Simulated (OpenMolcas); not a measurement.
# Run report: GaHClO, single-point calculation (part 1 of 3)

System: GaHClO, multiplicity 4.
Method: B3LYP/6-31G*, UKS (OpenMolcas 26.06).

The geometry is that of the parent species in another charge or spin state. The geometry comes from this level: PBE0-D4/def2-TZVP.

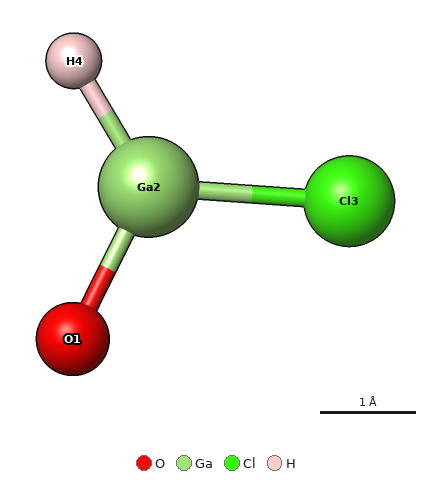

*The input geometry (ball-and-stick view, seen on its broad side; atoms are numbered from 1 in the order of the input). Sticks mark near contacts.*

Bond lengths as drawn: Cl–Ga 2.13 Å, Ga–H 1.54 Å and Ga–O 1.80 Å.

Input file:
```
* ClGaHO Kohn-Sham DFT
>>> EXPORT MOLCAS_PRINT=2

&gateway
  baslib
  $CurrDir
  coord
  4
  angstrom
  O       -1.739800      -0.117700      -0.212200
  Ga       0.030900       0.144300      -0.061200
  Cl       1.050700      -1.557300       0.708800
  H        0.713700       1.470500      -0.455700
  basis
  6-31Gs
  group
  NoSym

&seward
  gridinput
  Grid=UltraFine
  End of Grid

&scf
  uhf
  spin
  4
  ksdft
  B3LYP
  thresholds
  1e-10 1e-07 1e-07 1e-05
  prorbitals
  1 2
```

Command:
```bash
export MOLCAS_MEM=1860
pymolcas test.inp > test.log
```

What the program printed:
```
--- Start Module: gateway ---

                                              &GATEWAY

                       available to each process: 1.9 GB of memory, 1 thread

 Basis Set     1 Label: O.6-31GS
 Basis set is read from library:.
 basistype.tbl is not found

 Basis Set     2 Label: GA.6-31GS
 Basis set is read from library:.
 basistype.tbl is not found

 Basis Set     3 Label: CL.6-31GS
 Basis set is read from library:.
 basistype.tbl is not found

 Basis Set     4 Label: H.6-31GS
 Basis set is read from library:.
 basistype.tbl is not found

++    Symmetry information:
      ---------------------

                    Character Table for C1

                             E
                    a        1  x, y, xy, Rz, z, xz, Ry, yz, Rx, I
--

++    Basis set information:
      ----------------------

      Basis set label: O.6-31GS.........

      Electronic valence basis set:
      ------------------
      Associated Effective Charge   8.000000 au
      Associated Actual Charge      8.000000 au
      Nuclear Model: Point charge

      Shell  nPrim  nBasis  Cartesian Spherical Contaminant
         s      10       3        X
         p       4       2        X
         d       1       1                 X

      Basis set label: GA.6-31GS.........

      Electronic valence basis set:
      ------------------
      Associated Effective Charge  31.000000 au
      Associated Actual Charge     31.000000 au
      Nuclear Model: Point charge

      Shell  nPrim  nBasis  Cartesian Spherical Contaminant
         s      22       5        X
         p      16       4        X
         d       5       3                 X

      Basis set label: CL.6-31GS.........

      Electronic valence basis set:
      ------------------
      Associated Effective Charge  17.000000 au
      Associated Actual Charge     17.000000 au
      Nuclear Model: Point charge

      Shell  nPrim  nBasis  Cartesian Spherical Contaminant
         s      16       4        X
         p      10       3        X
         d       1       1                 X

      Basis set label: H.6-31GS.........

      Electronic valence basis set:
      ------------------
      Associated Effective Charge   1.000000 au
      Associated Actual Charge      1.000000 au
      Nuclear Model: Point charge

      Shell  nPrim  nBasis  Cartesian Spherical Contaminant
         s       4       2        X
--

++    Molecular structure info:
      -------------------------

                    ************************************************
                    **** Cartesian Coordinates / bohr, angstrom ****
                    ************************************************

     Center  Label                x              y              z                     x              y              z
        1      O1              -3.287746      -0.222421      -0.401000             -1.739800      -0.117700      -0.212200
        2      GA2              0.058393       0.272687      -0.115651              0.030900       0.144300      -0.061200
        3      CL3              1.985535      -2.942870       1.339438              1.050700      -1.557300       0.708800
        4      H4               1.348698       2.778842      -0.861148              0.713700       1.470500      -0.455700

                    ***************************************
                    *    InterNuclear Distances / bohr    *
                    ***************************************

               1 O1            2 GA2           3 CL3           4 H4
    1 O1       0.000000
    2 GA2      3.394583        0.000000
    3 CL3      6.183645        4.021315        0.000000
    4 H4       5.542195        2.915727        6.163290        0.000000

                    *******************************************
                    *    InterNuclear Distances / angstrom    *
                    *******************************************

               1 O1            2 GA2           3 CL3           4 H4
    1 O1       0.000000
    2 GA2      1.796336        0.000000
    3 CL3      3.272244        2.127988        0.000000
    4 H4       2.932803        1.542936        3.261472        0.000000
--

            Nuclear Potential Energy            240.93645485 au

--- Stop Module: gateway /rc=_RC_ALL_IS_WELL_ ---

--- Start Module: seward ---

                                              &SEWARD

                       available to each process: 1.9 GB of memory, 1 thread

               SEWARD will generate:
                  Multipole Moment integrals up to order  2
                  Kinetic Energy integrals
                  Nuclear Attraction integrals (point charge)
                  One-Electron Hamiltonian integrals
                  Velocity integrals
                  Orbital angular momentum around (  0.1839  -0.7020   0.2613 )
                  Velocity quadrupole around (  0.1839  -0.7020   0.2613 )
                  Two-Electron Repulsion integrals

                   Integrals are discarded if absolute value <: 1.00E-14
                   Integral cutoff threshold is set to       <: 1.00E-16

            Nuclear Potential Energy            240.93645485 au

      Basis set specifications :
      Symmetry species         a
      Basis functions           66

--- Stop Module: seward /rc=_RC_ALL_IS_WELL_ ---
--- Module seward spent 1 second ---

--- Start Module: scf ---

                                                &SCF

                       available to each process: 1.9 GB of memory, 1 thread

++    Input section:
      --------------

      Header of the integral files:

      Cartesian coordinates in angstrom:
      -----------------------------------------------------
      No.  Label        X            Y            Z
      -----------------------------------------------------
       1   O1        -1.73980000  -0.11770000  -0.21220000
       2   GA2        0.03090000   0.14430000  -0.06120000
       3   CL3        1.05070000  -1.55730000   0.70880000
       4   H4         0.71370000   1.47050000  -0.45570000
      -----------------------------------------------------
      Nuclear repulsion energy =  240.93645485
--

++    Orbital specifications:
      -----------------------

      Symmetry species               1
                                     a
      Frozen orbitals                0
      Start temperature = 0.500
      End temperature   = 0.010
      Temperature Factor= 0.460
      Deleted orbitals               0
      Total number of orbitals      66
      Number of basis functions     66
--

      Molecular charge                           0.000

      Numerical integration parameters
      --------------------------------
      Radial quadrature type:                         MHL
      Size of radial grid:                            99
      Lebedev angular grid:                           41
      Angular grid pruned with the crowding factor:  1.00E+10
                                 and fading factor:  1.00E+01
      Screening threshold for integral computation:   1.00E-11
      Radial quadrature accuracy:                     1.00E-25
      Maximum batch size:                             128
      AO values are stored on disk
      The same grid will be used for all iterations.

      DFT functional specifications
      -----------------------------
      Using Libxc version: 6.2.2
      Please cite the following reference:
      S. Lehtola, C. Steigemann, M. J.T. Oliveira, and M. A.L. Marques.,  SoftwareX 7, 1–5 (2018) doi:10.1016/j.softx.2017.11.002

      * B3LYP

++    Optimization specifications:
      ----------------------------

      SCF Algorithm: Conventional USCF
      D(i)-D(i-1) density differences are used
      Number of density matrices in core                 5
      Maximum number of NDDO SCF iterations            400
      Maximum number of HF SCF iterations              400
      Threshold for SCF energy change             1.00E-10
      Threshold for density matrix                1.00E-07
      Threshold for Fock matrix                   1.00E-07
      Threshold for linear dependence             1.00E-09
      Threshold at which DIIS is turned on        1.50E-01
      Maximum depth in the DIIS procedure                5
      Maximum depth in the BFGS Hessian update          30
      Threshold at which QNR/C2DIIS is turned on  7.50E-02
      Threshold for Norm(delta) (QNR/C2DIIS)      1.00E-05
      All orbitals punched on: UHFORB
--

      Input vectors read from INPORB
      Orbital file label: *Guess orbitals

++ Convergence information
                               UHF B3LYP      iterations: Energy and convergence statistics

Iter     Tot. B3LYP      One-elec.       Two-elec.     Energy      Max Dij or  Max Fij      DNorm      TNorm      AccCon     Time
         Energy          Energy          Energy        Change      Delta Norm                                                in Sec.

 The total and one-electron energies are shifted by a value of      2000. a.u.

   1  -457.355502691 -1956.869126477  1258.577168933   0.00E+00    2.82E-01*   1.26E+01*    1.23E+01   3.26E+02   None         1.
   2  -455.520220031 -2011.875469367  1315.418794482   1.84E+00*   1.33E-01*   1.79E-01*    7.19E+00   3.33E+02   EDIIS        1.
   3  -459.412607877 -2008.552670968  1308.203608238  -3.89E+00*   4.35E-01*   2.75E-01*    3.87E+00   3.32E+02   EDIIS        1.
   4  -454.670388646 -1958.901478301  1263.294634802   4.74E+00*   1.82E-01*   1.30E-01*    6.29E+00   3.26E+02   EDIIS        1.
   5  -460.032291379 -1977.530628959  1276.561882728  -5.36E+00*   2.01E-01*   1.35E-01*    3.11E+00   3.28E+02   EDIIS        1.
   6  -459.159746601 -1999.406920114  1299.310718661   8.73E-01*   2.77E-01*   6.08E-02*    2.38E+00   3.32E+02   EDIIS        1.
   7  -460.278348532 -2001.702737738  1300.487934353  -1.12E+00*   6.15E-01*   1.12E-01*    1.88E+00   3.31E+02   EDIIS        1.
   8  -460.216992374 -1983.243490734  1282.090043507   6.14E-02*   2.88E-01*   4.57E-02*    1.74E+00   3.29E+02   EDIIS        1.
   9  -460.358678474 -1988.809193588  1287.514060261  -1.42E-01*   7.94E-01*   6.37E-02*    7.83E-01   3.30E+02   EDIIS        1.
  10  -460.133365223 -1994.971665732  1293.901845656   2.25E-01*   2.82E-01*   2.51E-02*    1.48E+00   3.31E+02   EDIIS        1.
  11  -460.407551639 -1993.011596471  1291.667589980  -2.74E-01*   2.75E-01*   2.30E-02*    5.03E-01   3.30E+02   EDIIS        1.
  12  -460.407757517 -1990.845859311  1289.501646941  -2.06E-04*   1.63E-02*   1.81E-02*    3.33E-01   3.30E+02   EDIIS        1.

       Fermi aufbau procedure completed!
      nOcc(alpha)=   30
      nOcc(beta) =   27

  13  -460.416103979 -1991.167068950  1289.814510119  -8.35E-03*   1.04E-01*   4.83E-03*    7.13E-02   3.30E+02   c2DIIS       1.
  14  -460.415200751 -1992.087823667  1290.736168063   9.03E-04*   5.45E-02*   2.60E-03*    1.24E-01   3.30E+02   c2DIIS       1.
  15  -460.416172444 -1991.648332812  1290.295705515  -9.72E-04*   1.66E-01*   3.58E-03*    5.72E-02   3.30E+02   QNRc2DIIS    1.
  16  -460.413782244 -1991.488735149  1290.138498052   2.39E-03*   1.46E-01*   2.29E-02*    1.62E-01   3.30E+02   QNRc2DIIS    1.
  17  -460.416266609 -1991.557696475  1290.204975013  -2.48E-03*   1.24E-02*   2.15E-03*    1.36E-01   3.30E+02   QNRc2DIIS    1.
  18  -460.416309190 -1991.568085397  1290.215321354  -4.26E-05*   1.85E-02*   1.02E-03*    1.29E-02   3.30E+02   QNRc2DIIS    1.
  19  -460.416325331 -1991.596022668  1290.243242485  -1.61E-05*   3.13E-02*   4.70E-04*    1.72E-02   3.30E+02   QNRc2DIIS    1.
  20  -460.416341607 -1991.608041469  1290.255245009  -1.63E-05*   1.18E-01*   6.71E-04*    2.99E-02   3.30E+02   QNRc2DIIS    1.
  21  -460.416377889 -1991.514602711  1290.161769970  -3.63E-05*   5.06E-02*   1.04E-03*    1.15E-01   3.30E+02   QNRc2DIIS    1.
  22  -460.416391363 -1991.650011772  1290.297165556  -1.35E-05*   2.35E-02*   8.91E-04*    5.05E-02   3.30E+02   QNRc2DIIS    1.
  23  -460.416401585 -1991.609213088  1290.256356650  -1.02E-05*   1.67E-02*   2.83E-04*    2.37E-02   3.30E+02   QNRc2DIIS    1.
  24  -460.416401133 -1991.576158546  1290.223302560   4.51E-07*   4.59E-02*   6.93E-04*    1.68E-02   3.30E+02   QNRc2DIIS    1.
  25  -460.416406307 -1991.589666602  1290.236805442  -5.17E-06*   8.75E-02*   9.59E-04*    4.65E-02   3.30E+02   QNRc2DIIS    1.
  26  -460.416420809 -1991.598456231  1290.245580570  -1.45E-05*   8.50E-03*   2.31E-04*    8.57E-02   3.30E+02   QNRc2DIIS    1.
  27  -460.416421697 -1991.605140495  1290.252263945  -8.88E-07*   8.19E-02*   1.40E-04*    8.59E-03   3.30E+02   QNRc2DIIS    1.
  28  -460.416424116 -1991.600201405  1290.247322436  -2.42E-06*   2.91E-02*   3.96E-04*    8.14E-02   3.30E+02   QNRc2DIIS    1.
  29  -460.416421722 -1991.598421060  1290.245544486   2.39E-06*   5.85E-02*   6.53E-04*    2.89E-02   3.30E+02   QNRc2DIIS    1.
  30  -460.416424884 -1991.600718699  1290.247838962  -3.16E-06*   1.82E-02*   7.18E-05*    5.78E-02   3.30E+02   QNRc2DIIS    1.
  31  -460.416425479 -1991.601036569  1290.248156237  -5.95E-07*   6.06E-03*   4.85E-05*    1.80E-02   3.30E+02   QNRc2DIIS    1.
  32  -460.416425296 -1991.601941070  1290.249060921   1.83E-07*   1.92E-02*   8.03E-05*    6.01E-03   3.30E+02   QNRc2DIIS    1.
  33  -460.416425672 -1991.602268989  1290.249388464  -3.76E-07*   4.96E-03*   2.24E-05*    1.90E-02   3.30E+02   QNRc2DIIS    1.
  34  -460.416425713 -1991.601918104  1290.249037538  -4.09E-08*   5.46E-03*   2.07E-05*    4.92E-03   3.30E+02   QNRc2DIIS    1.
  35  -460.416425749 -1991.603206379  1290.250325776  -3.59E-08*   1.98E-03*   8.89E-06*    5.44E-03   3.30E+02   QNRc2DIIS    1.
  36  -460.416425753 -1991.602662485  1290.249781879  -3.54E-09*   3.28E-04*   4.30E-06*    1.96E-03   3.30E+02   QNRc2DIIS    1.
  37  -460.416425754 -1991.602782068  1290.249901460  -1.31E-09*   3.71E-04*   3.78E-06*    3.23E-04   3.30E+02   QNRc2DIIS    1.
  38  -460.416425754 -1991.602774880  1290.249894273  -1.92E-10*   1.52E-04*   3.86E-06*    3.68E-04   3.30E+02   QNRc2DIIS    1.
  39  -460.416425755 -1991.602780188  1290.249899580  -6.84E-10*   1.11E-04*   4.01E-06*    1.48E-04   3.30E+02   QNRc2DIIS    1.
  40  -460.416425756 -1991.602785614  1290.249905005  -6.93E-10*   4.20E-05*   4.17E-06*    1.08E-04   3.30E+02   QNRc2DIIS    1.
  41  -460.416425756 -1991.602785666  1290.249905057  -2.81E-10*   2.74E-03*   4.23E-06*    4.04E-05   3.30E+02   QNRc2DIIS    1.
  42  -460.416425746 -1991.602785208  1290.249904608   9.77E-09*   3.31E-04*   1.10E-06*    2.64E-03   3.30E+02   QNRc2DIIS    1.
  43  -460.416425746 -1991.602800299  1290.249919699  -1.73E-11    1.48E-05*   6.71E-07*    3.26E-04   3.30E+02   QNRc2DIIS    1.
  44  -460.416425746 -1991.602794533  1290.249913933  -9.55E-12    7.24E-06    4.54E-07*    1.67E-05   3.30E+02   QNRc2DIIS    1.
  45  -460.416425746 -1991.602798476  1290.249917877  -2.27E-12    3.72E-06    1.16E-07*    8.45E-06   3.30E+02   QNRc2DIIS    1.
  46  -460.416425746 -1991.602799817  1290.249919218  -4.09E-12    1.91E-07    3.85E-08     4.73E-06   3.30E+02   QNRc2DIIS    1.

       Convergence after  46 Iterations
--

 *****************************************************************************************************************************
 *                                             SCF/KS-DFT Program, Final results                                             *
 *                                                       Final Results                                                       *
 *****************************************************************************************************************************

::    Total KS-DFT energy                           -2460.4164257463
      One-electron energy                           -3991.6027998170
      Two-electron energy                            1290.2499192178
      Nuclear repulsion energy                        240.9364548530
      Kinetic energy (interpolated)                  2456.0744329625
      Virial theorem                                    1.0017678588
      Total spin, S(S+1)                                3.7590637500
      Total spin, S                                     1.5022646553
      Max non-diagonal density matrix element           0.0000001518
      Max non-diagonal Fock matrix element              0.0000000340

      All orbitals with orbital energies smaller than  E(LUMO)+0.5 are printed

++    Molecular orbitals:
      -------------------

      Title: UKS-DFT orbitals (alpha)

      Molecular orbitals for symmetry species 1: a

      Basis set list:
        1 O1     1s                 15 GA2    1s                 29 GA2    2pz                43 GA2    3d1+               57 CL3    2pz
        2 O1     1s                 16 GA2    1s                 30 GA2    2pz                44 GA2    3d2+               58 CL3    2pz
        3 O1     1s                 17 GA2    1s                 31 GA2    2pz                45 GA2    3d2+               59 CL3    2pz
        4 O1     2px                18 GA2    1s                 32 GA2    3d2-               46 GA2    3d2+               60 CL3    3d2-
        5 O1     2px                19 GA2    1s                 33 GA2    3d2-               47 CL3    1s                 61 CL3    3d1-
        6 O1     2py                20 GA2    2px                34 GA2    3d2-               48 CL3    1s                 62 CL3    3d0
        7 O1     2py                21 GA2    2px                35 GA2    3d1-               49 CL3    1s                 63 CL3    3d1+
        8 O1     2pz                22 GA2    2px                36 GA2    3d1-               50 CL3    1s                 64 CL3    3d2+
        9 O1     2pz                23 GA2    2px                37 GA2    3d1-               51 CL3    2px                65 H4     1s
       10 O1     3d2-               24 GA2    2py                38 GA2    3d0                52 CL3    2px                66 H4     1s
       11 O1     3d1-               25 GA2    2py                39 GA2    3d0                53 CL3    2px
       12 O1     3d0                26 GA2    2py                40 GA2    3d0                54 CL3    2py
       13 O1     3d1+               27 GA2    2py                41 GA2    3d1+               55 CL3    2py
       14 O1     3d2+               28 GA2    2pz                42 GA2    3d1+               56 CL3    2py

  Index Energy  Occupation Coefficients ...

    1 -372.5996    1.0000         15 GA2    1s     ( 0.996),

    2 -101.5425    1.0000         47 CL3    1s     ( 0.996),

    3  -45.9946    1.0000         16 GA2    1s     (-1.036),

    4  -40.7498    1.0000         28 GA2    2pz    ( 0.927),

    5  -40.7491    1.0000         20 GA2    2px    (-0.922),

    6  -40.7488    1.0000         24 GA2    2py    ( 0.889),

    7  -19.3494    1.0000          1 O1     1s     ( 0.995),

    8   -9.4748    1.0000         48 CL3    1s     ( 1.028),
```

The OpenMolcas run behind this (4 atoms in its input) took 45 s of wall time on one thread of Arm Neoverse V1. The host was shared with other jobs, which can slow a run.
